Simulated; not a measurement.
# TaN (Fm-3m): modes against biaxial strain in the (001) plane, part 2 of 2

Aim: how do the optical modes of TaN (Fm-3m) shift and split under this strain?

DFT PBEsol, scalar-relativistic, plane waves, PAW; PAW set soft_1.

So far. Step 3 (Tight relaxation): The forces vanish by symmetry and the pressure is -0.003 GPa, within the tolerances set. The cell now holds 10.47 Å³/atom.

## Step 4: Modes at rest

The force constants come from the linear response of the density to a displacement.

The modes at rest are the reference of the series.

Input file input.yaml:

```yaml
crystal:
  lattice:
    - [0.0, 2.1873937245, 2.1873937245]
    - [2.1873937245, 0.0, 2.1873937245]
    - [2.1873937245, 2.1873937245, 0.0]
  atoms:
    - { symbol: "N", position: [0.0, 0.0, 0.0] }
    - { symbol: Ta, position: [0.5, 0.5, 0.5] }
kpoints:
  mp_grid: { grid: [16, 16, 16] }
hamiltonian:
  xc: pbesol
  pseudopotentials: { kind: paw, paw: { folder: soft_1 }, xc_functional: pbe }
scf:
  occupations: { method: methfessel_paxton, width: 0.2 }
output:
  eigenvalues: true
phonons:
  method: dfpt
```

The run is started by

```sh
dft run input.yaml --threads 4 --pin off --max-ram 10240MiB --backend cpu --events-out ev --progress --plain --runs-dir out
```

Numbers of over 12 decimals in the logs are rounded to 6 here.

The log of the run:

```text
[...]
Crystal: 2 atoms, lattice volume = 20.932 Å³
Basis set: ecut = 420 eV, 411 PW (Γ), exchange–correlation on 48×48×48 points (8 copies of the dense FFT grid, shifted against one another)
Bands: 13, of which v1, the nominal top of the filled ones, is band 9 counted from 1 (8 counted from 0)
Symmetry: 48 space group operations
k-points: 349 of 4096 (irreducible under 8 space group operations, time reversal used)
[...]
SCF iter   1: F=—  HF=-10188.068903 eV  |F-HF|=—  |Δ(HF+E_count)|=         —  Δρ=4.82e-2  dr2=4.77e-1  ethr=3.10e-3  ⟨swp⟩=5.1  Hψ=48320  notcnv=0
[...]
SCF iter   8: F=-10187.980118 eV  HF=-10187.980118 eV  |F-HF|=5.46e-12  |Δ(HF+E_count)|=  5.46e-11  S|Δr|=    0.00e0  Δρ=7.19e-8  dr2=4.76e-13  ethr=1.00e-12  ⟨swp⟩=9.4  Hψ=26677  notcnv=0
SCF 1 converged in 8 iterations: F = -10187.980118 eV  dr2 = 4.76e-13
[...]
DFPT response loops at Γ: preconditioner auto → Kerker (q_TF=auto, 2.661 Å⁻¹) (partly filled bands, converged f_vac=0.000); β = 1.00, the filter's whole step (`scf.mixing.beta` (0.50) is not read by the response loops under this deck's `scf.mixing.preconditioner`; to damp them name `kerker` or `kerker_dos`, under which they read `scf.mixing.beta`, and type it under 1.00, their step now; both keys bind the ground state too); Broyden in place of MSR1
SCF converged after 8 iterations
[...]
Free energy (F): -10187.980118 eV
[...]
Internal energy: -10187.977690 eV  (E = F + TS)
E sigma→0 (E₀):  -10187.979511 eV
Entropy (-TS):   -0.002428 eV (-1.214 meV/atom)
Fermi energy:    21.773464 eV
[...]
--- Band table (eV; the first three rows and the last of 349) ---
  k-point 0: bands = [... 5 lower, 17.9269, 17.9269, 17.9269, 19.6247, 19.6247, 19.6247, 21.8336, 21.8336, ... 4 higher]
  k-point 1: bands = [... 5 lower, 17.4077, 17.5761, 17.5761, 19.7866, 19.7866, 19.8586, 22.2366, 22.2366, ... 4 higher]
  k-point 2: bands = [... 5 lower, 16.3582, 16.8533, 16.8533, 20.1624, 20.1624, 20.2032, 23.2144, 23.2144, ... 4 higher]
  k-point 348: bands = [... 5 lower, 14.2220, 14.9459, 14.9459, 21.5923, 21.5923, 25.4771, 26.0131, 26.4135, ... 4 higher]
--- Phonons (Γ-DFPT): 2 representative perturbations + reference, on 349 of 4096 k-points (Σ response iterations 6) ---
  k mesh reduced under 8 symmetry operations, with k and −k counted as one. Each operation leaves every solved perturbation unchanged. A smaller set is not used because it would not reduce the number of displacements times k-points to solve
  ASR residual: 3.982e-5 → 0.000e0 eV/Å²; symmetrization residual: 5.531e-7 eV/Å²
  ASR residual per site (eV/Å²): 1.54e-5 3.98e-5
  Γ frequencies (cm⁻¹): 0.00 0.00 0.00 407.61 407.61 407.61
  non-analytic LO–TO correction: not included (Born effective charges unavailable; polar crystals: no LO–TO splitting at Γ)
```

It took 6.2 s on 4 threads of Intel Xeon Platinum 8488C (Sapphire Rapids), shared host; peak memory 0.74 GiB.

Numbers from this step:

- sum-rule residual before enforcement: 3.98e-5 eV/Å²
- point group: m-3m
- highest optical mode at the zone centre (no LO-TO term): 407.6 cm⁻¹
- lowest optical zone-centre mode: 407.6 cm⁻¹

Patterns of degenerate modes are one choice out of their space. The modes at Γ (shares of kinetic energy by element, %):

```csv
mode,frequency (cm⁻¹),symmetry,N %,Ta %
1,0.0,acoustic,7,93
2,0.0,acoustic,7,93
3,0.0,acoustic,7,93
4,407.6,T1u,93,7
5,407.6,T1u,93,7
6,407.6,T1u,93,7
```

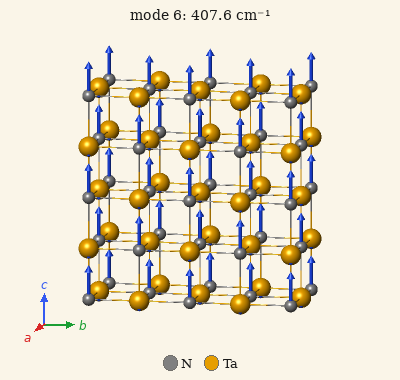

Displacement patterns of mode 6 at Γ; arrows are exaggerated. 1×2×2 conventional cells are drawn. Some periodic images of atoms are drawn too.

Before it was imposed, the acoustic sum rule was missed by 4.0e-5 eV/Å². Small misses are needed for a sound result but don't prove that mesh and cutoff are converged. The lowest optical mode is real, 408 cm⁻¹.

## Step 5: A member of the series: biaxial strain of +4 % in the (001) plane

The cell takes a biaxial strain of +4 % in the (001) plane. The strained lengths are held, while the rest of the cell and the atoms relax.

input.yaml, the sections that differ from step 4:

```yaml
crystal:
  lattice:
    - [0.0, 2.2748894733, 2.1633659711]
    - [2.2748894733, 0.0, 2.1633659711]
    - [2.2748894733, 2.2748894733, 0.0]
  atoms:
    - { symbol: "N", position: [0.0, 0.0, 0.0] }
    - { symbol: Ta, position: [0.5, 0.5, 0.5] }
  conventional_axes: [[-1, 1, 1], [1, -1, 1], [1, 1, -1]]
output:
  forces: true
  stress: true
  eigenvalues: true
relax:
  adjacent_minimum: "off"
  f_tol: 0.001
  max_steps: 60
  cell: { stress_tol: 0.01, fix: [a, b, gamma] }
# kpoints, hamiltonian, scf: as in step 4
# phonons: removed
```

The log of the run:

```text
[...]
Crystal: 2 atoms, lattice volume = 22.391 Å³
Basis set: ecut = 420 eV, 443 PW (Γ), exchange–correlation on 48×48×48 points (8 copies of the dense FFT grid, shifted against one another)
Bands: 13, of which v1, the nominal top of the filled ones, is band 9 counted from 1 (8 counted from 0)
Symmetry: 16 space group operations
[...]
k-points: 349 of 4096
[...]
k-point 348: bands = [... 5 lower, 14.1634, 15.0873, 15.6323, 15.6323, 22.3225, 23.6259, 23.6259, 24.4420, ... 4 higher]
--- Relaxed structure (4 steps of the walk, 4 accepted, 2 SCFs on fresh bases) ---
[...]
cell:  # Å, volume = 22.3166 Å³
    - [0.0, 2.2748894733, 2.156141]
    - [2.2748894733, 0, 2.156141]
    - [2.2748894733, 2.2748894733, 0]
  atoms:
    - { symbol: N, position: [0, 0, 0] }
    - { symbol: Ta, position: [0.5, 0.5, 0.5] }
[key lines of the parts left out:]
SCF converged after 4 iterations
Free energy (F): -10187.827114 eV
Fermi energy:    20.286254 eV
P = ⅓ Tr σ = -17.7077 GPa (-177.077 kbar)
```

Elapsed: 7.2 s, on 4 threads; peak memory 0.59 GiB.

The steps of the relaxation:

```csv
step,energy less that of the first step (eV),largest force component (eV/Å),pressure (GPa),volume (Å³)
1,0.0000,0.0000,-18.88,22.39
2,-0.0008,0.0000,-17.63,22.31
3,-0.0008,0.0000,-17.71,22.32
4*,-0.0006,0.0000,-17.72,22.32
5,-0.0006,0.0000,-17.71,22.32
6*,-0.0006,0.0000,-17.71,22.32
```

Relaxation steps marked * repeat the geometry before them on a plane-wave basis chosen anew for their cell, so energy and pressure can jump there.

Forces are held to the 16 operations that the run works with; a distortion that breaks them can't arise in this run.

```csv
"conventional cell, symmetrised",before,after,change
a (Å),3.217,3.217,-0.0 %
b (Å),3.217,3.217,-0.0 %
c (Å),4.327,4.312,-0.3 %
volume (Å³/atom),11.20,11.16,-0.3 %
```

Final coordinates:

```xyz
2
Lattice="0.0000 2.2749 2.1561 2.2749 0.0000 2.1561 2.2749 2.2749 0.0000" Properties=species:S:1:pos:R:3 pbc="T T T"
N     0.0000    0.0000    0.0000
Ta    2.2749    2.2749    2.1561
```

This step gave:

- pressure: -17.71 GPa
- volume per atom: 11.16 Å³

The forces vanish by symmetry.

## Step 6: Zone-centre modes of the member: biaxial strain of +4 % in the (001) plane

The zone-centre modes follow for biaxial strain of +4 % in the (001) plane.

input.yaml, the sections that differ from step 5:

```yaml
crystal:
  lattice:
    - [0.0, 2.2748894733, 2.1561413724]
    - [2.2748894733, 0.0, 2.1561413724]
    - [2.2748894733, 2.2748894733, 0.0]
  atoms:
    - { symbol: "N", position: [0.0, 0.0, 0.0] }
    - { symbol: Ta, position: [0.5, 0.5, 0.5] }
output:
  eigenvalues: true
phonons:
  method: dfpt
# kpoints, hamiltonian, scf: as in step 5
# relax: removed
```

The log of the run:

```text
zone centre: on kpoints.mp_grid the ground state, and the responses unless they are solved on pairs of k-points, stand on 621 of the mesh's 4096 k-points, reduced under 8 symmetry operations, with k and −k counted as one. Each operation leaves every solved displacement unchanged or reverses it
[...]
Crystal: 2 atoms, lattice volume = 22.317 Å³
Basis set: ecut = 420 eV, 427 PW (Γ), exchange–correlation on 48×48×48 points (8 copies of the dense FFT grid, shifted against one another)
Bands: 13, of which v1, the nominal top of the filled ones, is band 9 counted from 1 (8 counted from 0)
Symmetry: 16 space group operations
k-points: 621 of 4096 (irreducible under 8 space group operations)
[...]
SCF iter   1: F=—  HF=-10187.899084 eV  |F-HF|=—  |Δ(HF+E_count)|=         —  Δρ=4.47e-2  dr2=3.98e-1  ethr=3.10e-3  ⟨swp⟩=5.0  Hψ=86329  notcnv=0
[...]
SCF iter   8: F=-10187.827114 eV  HF=-10187.827114 eV  |F-HF|=0.00e0  |Δ(HF+E_count)|=  1.27e-11  S|Δr|=    0.00e0  Δρ=5.97e-8  dr2=5.34e-13  ethr=1.00e-12  ⟨swp⟩=9.0  Hψ=46269  notcnv=0
SCF 1 converged in 8 iterations: F = -10187.827114 eV  dr2 = 5.34e-13
[...]
SCF converged after 8 iterations
[...]
Free energy (F): -10187.827114 eV
[...]
Internal energy: -10187.827284 eV  (E = F + TS)
E sigma→0 (E₀):  -10187.827157 eV
Entropy (-TS):   0.000170 eV (0.085 meV/atom)
Fermi energy:    20.286253 eV
[...]
--- Band table (eV; the first three rows and the last of 621) ---
  k-point 0: bands = [... 5 lower, 16.5656, 16.5656, 16.7780, 18.1435, 18.1435, 18.7484, 19.9926, 20.0196, ... 4 higher]
  k-point 1: bands = [... 5 lower, 16.0930, 16.2306, 16.4268, 18.3213, 18.3640, 18.8612, 20.3502, 20.4038, ... 4 higher]
  k-point 2: bands = [... 5 lower, 15.1010, 15.5582, 15.7347, 18.7114, 18.7318, 19.0930, 21.2231, 21.3165, ... 4 higher]
  k-point 620: bands = [... 5 lower, 14.1634, 15.0873, 15.6323, 15.6323, 22.3225, 23.6259, 23.6259, 24.4420, ... 4 higher]
[...]
ASR residual: 2.894e-5 → 0.000e0 eV/Å²; symmetrization residual: 3.295e-7 eV/Å²
  ASR residual per site (eV/Å²): 2.89e-5 2.37e-5
  Γ frequencies (cm⁻¹): 0.00 0.00 0.00 242.32 242.32 453.40
[...]
```

It took 16 s on 4 threads; peak memory 0.97 GiB; 56 s of CPU time.

This step gave:

```yaml
sum_rule_residual_before_enforcement: 2.89e-5 eV/Å²
point_group: 4/mmm
highest_optical_mode_at_the_zone_centre_no_lo_to_term: 453.4 cm⁻¹
lowest_optical_zone_centre_mode: 242.3 cm⁻¹
```

Patterns of degenerate modes are one choice out of their space. Modes at Γ, with each element's share of the kinetic energy:

```csv
mode,frequency (cm⁻¹),symmetry,N %,Ta %
1,0.0,acoustic,7,93
2,0.0,acoustic,7,93
3,0.0,acoustic,7,93
4,242.3,Eu,93,7
5,242.3,Eu,93,7
6,453.4,A2u,93,7
```

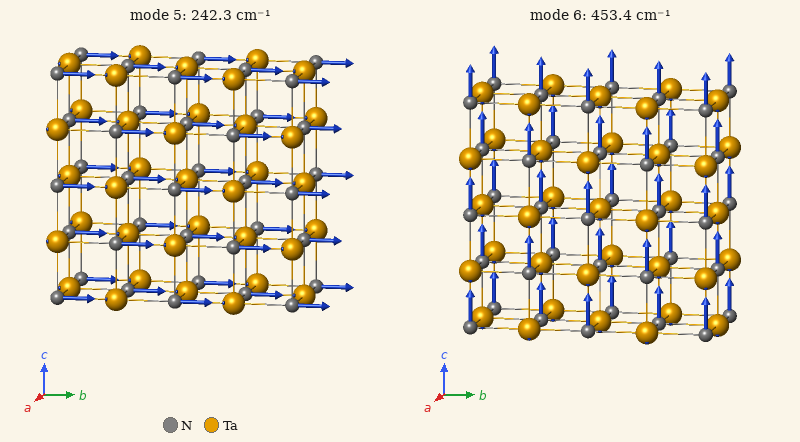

Displacement patterns of modes 5 and 6 at Γ; arrows are exaggerated. 1×2×2 conventional cells are drawn. Some periodic images of atoms are drawn too.

The lowest optical mode is real, 242 cm⁻¹, and the highest lies at 453.4 cm⁻¹.

For the highest optical mode at the zone centre (no LO-TO term), step 4 gave 408 cm⁻¹; this run, with strain 4 %, gives 453 cm⁻¹ (+11 %).

## Step 7: Relaxation of a member: biaxial strain of -4 % in the (001) plane

The cell takes a biaxial strain of -4 % in the (001) plane. The strained lengths are held, while the rest of the cell and the atoms relax.

input.yaml, the sections that differ from step 6:

```yaml
crystal:
  lattice:
    - [0.0, 2.0998979757, 2.2193278516]
    - [2.0998979757, 0.0, 2.2193278516]
    - [2.0998979757, 2.0998979757, 0.0]
  atoms:
    - { symbol: "N", position: [0.0, 0.0, 0.0] }
    - { symbol: Ta, position: [0.5, 0.5, 0.5] }
  conventional_axes: [[-1, 1, 1], [1, -1, 1], [1, 1, -1]]
output:
  forces: true
  stress: true
  eigenvalues: true
relax:
  adjacent_minimum: "off"
  f_tol: 0.001
  max_steps: 60
  cell: { stress_tol: 0.01, fix: [a, b, gamma] }
# kpoints, hamiltonian, scf: as in step 6
# phonons: removed
```

The log of the run:

```text
[...]
Crystal: 2 atoms, lattice volume = 19.573 Å³
Basis set: ecut = 420 eV, 371 PW (Γ), exchange–correlation on 48×48×40 points (8 copies of the dense FFT grid, shifted against one another)
Bands: 13, of which v1, the nominal top of the filled ones, is band 9 counted from 1 (8 counted from 0)
Symmetry: 16 space group operations
[...]
k-points: 349 of 4096
[...]
k-point 348: bands = [... 5 lower, 16.0136, 17.2679, 18.6594, 18.6594, 25.5862, 27.2389, 27.2389, 28.4653, ... 4 higher]
--- Relaxed structure (5 steps of the walk, 5 accepted, 2 SCFs on fresh bases) ---
[...]
cell:  # Å, volume = 19.7144 Å³
    - [0.0, 2.0998979757, 2.235407]
    - [2.0998979757, 0, 2.235407]
    - [2.0998979757, 2.0998979757, 0]
  atoms:
    - { symbol: N, position: [0, 0, 0] }
    - { symbol: Ta, position: [0.5, 0.5, 0.5] }
[key lines of the parts left out:]
SCF converged after 4 iterations
Free energy (F): -10187.774937 eV
Fermi energy:    23.185170 eV
P = ⅓ Tr σ = 28.3749 GPa (283.749 kbar)
```

The job ended after 8 s (4 threads; peak memory 0.57 GiB; 29 s of CPU time).

Step by step:

```csv
step,energy less that of the first step (eV),largest force component (eV/Å),pressure (GPa),volume (Å³)
1,0.0000,0.0000,30.95,19.57
2,-0.0015,0.0000,28.88,19.68
3,-0.0016,0.0000,28.40,19.71
4,-0.0016,0.0000,28.37,19.71
5*,-0.0018,0.0000,28.40,19.71
6,-0.0018,0.0000,28.37,19.71
7*,-0.0018,0.0000,28.37,19.71
```

Relaxation steps marked * repeat the geometry before them on a plane-wave basis chosen anew for their cell, so energy and pressure can jump there.

The run keeps the 16 symmetry operations that it works with, so distortions that break them were not tested.

```csv
"conventional cell, symmetrised",before,after,change
a (Å),2.970,2.970,+0.0 %
b (Å),2.970,2.970,+0.0 %
c (Å),4.439,4.471,+0.7 %
volume (Å³/atom),9.79,9.86,+0.7 %
```

The relaxed structure:

```
N Ta
1.0
     0.00000    2.09990    2.23541
     2.09990    0.00000    2.23541
     2.09990    2.09990    0.00000
N Ta
1 1
Direct
  0.00000 0.00000 0.00000
  0.50000 0.50000 0.50000
```

This step gave:

| Quantity | Value |
| --- | --- |
| pressure | 28.37 GPa |
| volume per atom | 9.857 Å³ |

The forces vanish by symmetry.

The cell grew by 0.7 % in volume.

## Step 8: Modes of this member: biaxial strain of -4 % in the (001) plane

The zone-centre modes follow for biaxial strain of -4 % in the (001) plane.

input.yaml, the sections that differ from step 7:

```yaml
crystal:
  lattice:
    - [0.0, 2.0998979757, 2.2354067436]
    - [2.0998979757, 0.0, 2.2354067436]
    - [2.0998979757, 2.0998979757, 0.0]
  atoms:
    - { symbol: "N", position: [0.0, 0.0, 0.0] }
    - { symbol: Ta, position: [0.5, 0.5, 0.5] }
output:
  eigenvalues: true
phonons:
  method: dfpt
# kpoints, hamiltonian, scf: as in step 7
# relax: removed
```

The log of the run:

```text
[...]
Crystal: 2 atoms, lattice volume = 19.714 Å³
Basis set: ecut = 420 eV, 371 PW (Γ), exchange–correlation on 48×48×48 points (8 copies of the dense FFT grid, shifted against one another)
Bands: 13, of which v1, the nominal top of the filled ones, is band 9 counted from 1 (8 counted from 0)
Symmetry: 16 space group operations
k-points: 621 of 4096 (irreducible under 8 space group operations)
[...]
k-point 2: bands = [... 5 lower, 17.5069, 17.9370, 18.1457, 21.1759, 21.6894, 21.7038, 23.7874, 25.3332, ... 4 higher]
  k-point 620: bands = [... 5 lower, 16.0136, 17.2679, 18.6594, 18.6594, 25.5862, 27.2389, 27.2389, 28.4653, ... 4 higher]
[...]
ASR residual: 4.068e-5 → 0.000e0 eV/Å²; symmetrization residual: 4.154e-7 eV/Å²
  ASR residual per site (eV/Å²): 4.07e-5 2.84e-5
  Γ frequencies (cm⁻¹): 0.00 0.00 0.00 337.73 574.47 574.47
[...]
[key lines of the parts left out:]
SCF converged after 8 iterations
Free energy (F): -10187.774937 eV
Fermi energy:    23.185170 eV
```

It took 15 s on 4 threads; peak memory 0.93 GiB.

Numbers from this step:

```yaml
sum_rule_residual_before_enforcement: 4.07e-5 eV/Å²
highest_optical_mode_at_the_zone_centre_no_lo_to_term: 574.5 cm⁻¹
lowest_optical_zone_centre_mode: 337.7 cm⁻¹
```

Patterns of degenerate modes are one choice out of their space. The modes at Γ (shares of kinetic energy by element, %):

```csv
mode,frequency (cm⁻¹),symmetry,N %,Ta %
1,0.0,acoustic,7,93
2,0.0,acoustic,7,93
3,0.0,acoustic,7,93
4,337.7,A2u,93,7
5,574.5,Eu,93,7
6,574.5,Eu,93,7
```

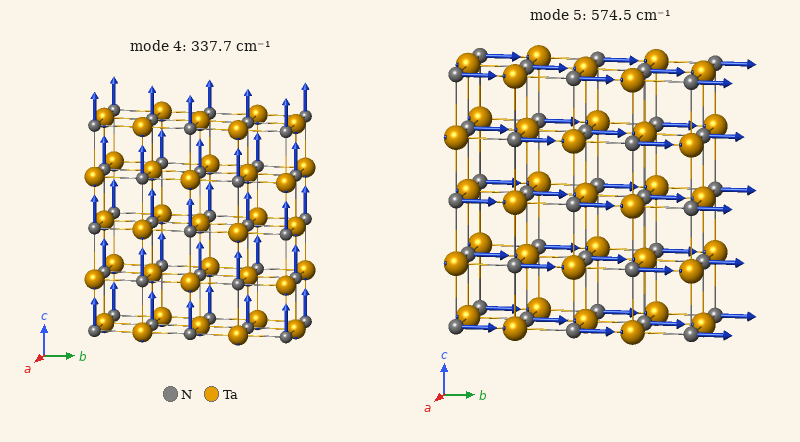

Displacement patterns of modes 4 and 5 at Γ; arrows are exaggerated. 1×2×2 conventional cells are drawn. Some periodic images of atoms are drawn too.

The lowest optical mode is real, 338 cm⁻¹, and the highest lies at 574.5 cm⁻¹.

Between step 4 and this run (strain -4 %) the value for the highest optical mode at the zone centre (no LO-TO term) moves from 408 cm⁻¹ to 574 cm⁻¹ (+41 %).

## Step 9: The series together

The members are set side by side, also those not shown above.

Stress is positive in compression; energies are extrapolated to zero smearing, and E0 is that at rest; the edges not held and the atoms are relaxed in each cell; all runs use 16×16×16 k points and Methfessel-Paxton smearing of 0.2 eV. State of the crystal along the series:

```csv
strain (%),in-plane stress (GPa),free strain along [001] (%),E - E0 (meV/atom)
-4,42.56,2.195,102.2
-3,30.48,1.46,55.49
-2,19.28,0.887,23.68
-1,8.995,0.4369,5.628
0,-0.002937,0,0
1,-7.785,-0.4416,5.089
2,-14.93,-0.7983,19.94
3,-21.33,-1.099,44.04
4,-26.56,-1.429,76.18
```

Optical modes are counted from below at rest and tracked from member to member by their patterns, and modes that stay within 0.3 cm⁻¹ of each other stand once; labels, where given, are those at rest; the edges not held and the atoms are relaxed in each cell; all runs use 16×16×16 k points and Methfessel-Paxton smearing of 0.2 eV. Optical modes along the series:

```csv
strain (%),"optical mode 1 T1u, doublet (cm⁻¹)","optical mode 2 T1u, singlet (cm⁻¹)"
-4,574.5,337.7
-3,532.1,351.2
-2,488.2,367.3
-1,447,388.9
0,407.6,407.6
1,369.5,422.4
2,329,434.6
3,285.5,444.7
4,242.3,453.4
```

Value and slope at zero strain of a cubic (a lower polynomial where under five rows exist) through the rows within 2 % of rest. Slopes at rest:

```csv
mode,frequency (cm⁻¹),shift per percent of strain (cm⁻¹),shift per GPa of compressive stress (cm⁻¹)
"optical mode 1 T1u, doublet",407.9,-38.39,4.61
"optical mode 2 T1u, singlet",407.4,16.76,-2.01
```

## Step 10: Results

```json
{
 "members": "9",
 "highest optical mode at the zone centre (no LO-TO term), at rest": "407.6 cm⁻¹",
 "biaxial modulus in the (001) plane": "834 GPa",
 "optical mode 1 T1u, doublet, shift per percent": "-38.39 cm⁻¹",
 "optical mode 2 T1u, singlet, shift per percent": "16.76 cm⁻¹"
}
```

What this shows: The stress changes by 8.34 GPa for each percent, a biaxial modulus of 834 GPa in the (001) plane. For each percent the free edge responds with -0.45 %. The strain lowers the symmetry: the level at 407.6 cm⁻¹ splits, into 574.5 and 337.7 cm⁻¹ at -4 %. The fastest shift in the table of slopes is -38.4 cm⁻¹ for each percent (optical mode 1 T1u, doublet), or 4.6 cm⁻¹ for each GPa of compressive stress. For small strain, the measured shift of a line that Raman or infrared light can see, divided by its slope, estimates the stress, if the state of stress is of this kind. These are harmonic frequencies at zero temperature: anharmonic shifts, linewidths and thermal expansion are left out. Spin-orbit coupling is left out, which can matter for the heavy elements here. With no gap, or one that is small against the smearing, the frequencies hang on the k mesh and the smearing, most of all near Kohn anomalies. The PAW files were made for PBE; the program adapts parts of them to the functional of the run, but their partial waves stay those of PBE, an approximation that was not tested in this session. Only the zone centre was solved, so an instability at another wavevector cannot show here.

[Logs are printed without paths, hosts, clocks, repeated set-up lines and the standing remarks that a program may print on its own settings, such as how far it seeks lower states.]

[Hosts, paths, dates, database ids (printed as entryN), source tags and the programs' standing remarks are cut or masked in the printed files.]
